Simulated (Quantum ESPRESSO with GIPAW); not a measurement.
# Strain and magnetic shielding in CaF₂

Fluorite (CaF₂) in the cubic space group Fm3̄m. The magnetic shielding tensors come from a GIPAW calculation (PBEsol, Quantum ESPRESSO), with the atoms kept at their places relative to the cell. The cell was strained equally along all axes, from −1.5 to 1.5 %. Lines are parabolas through the points.

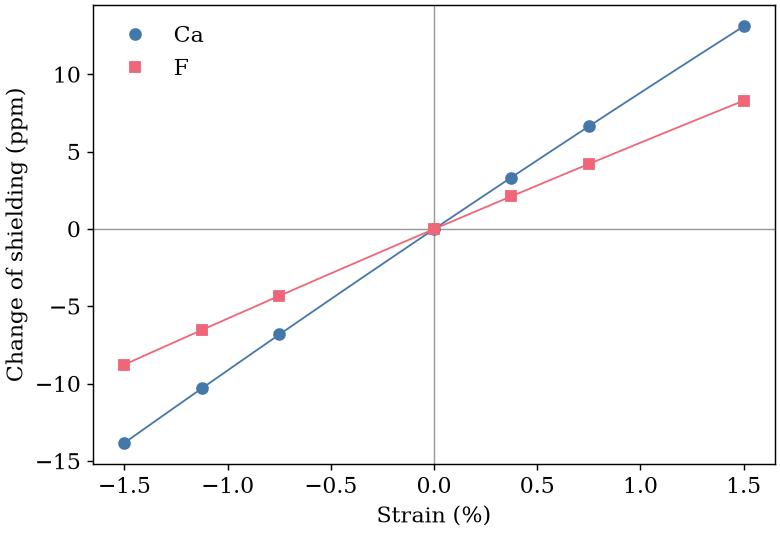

| strain (%) | mean bond at Ca (Å) | Ca (ppm) | F (ppm) |
| --- | --- | --- | --- |
| −1.5 | 2.330 | 1112.3 | 194.8 |
| −1.1 | 2.339 | 1115.8 | 197.0 |
| −0.8 | 2.347 | 1119.3 | 199.2 |
| 0.0 | 2.365 | 1126.2 | 203.5 |
| 0.4 | 2.374 | 1129.5 | 205.7 |
| 0.8 | 2.383 | 1132.8 | 207.7 |
| 1.5 | 2.401 | 1139.3 | 211.8 |

Ca moves more, by 9.0 ppm for 1 % of strain near zero. Its mean bond grows from 2.330 to 2.401 Å over the series, so a bond longer by 0.01 Å goes with 3.80 ppm of shielding. The shift changes the opposite way, as it counts down from a reference: δ = σ(reference) − σ. Zero strain is the given cell, which needn't be this functional's own rest cell.

Wall times in the study that this comes from, which may hold more runs than are used here (PBEsol, CaF2, 3 atoms, k-mesh 6×6×6, cutoff 55 Ry), all on 4 MPI ranks of Arm Neoverse V1, shared host:

| program | run | runs | wall time |
| --- | --- | --- | --- |
| Quantum ESPRESSO's pw.x | SCF | 7 | 6.4 to 14 s each |
| Quantum ESPRESSO's gipaw.x | NMR shieldings | 6 | 54 to 56 s each |

Each time is that of one step. Some steps read the files of earlier runs, which need not all be listed here.

[This study's Quantum ESPRESSO runs used a patched development version (8.0dev).]
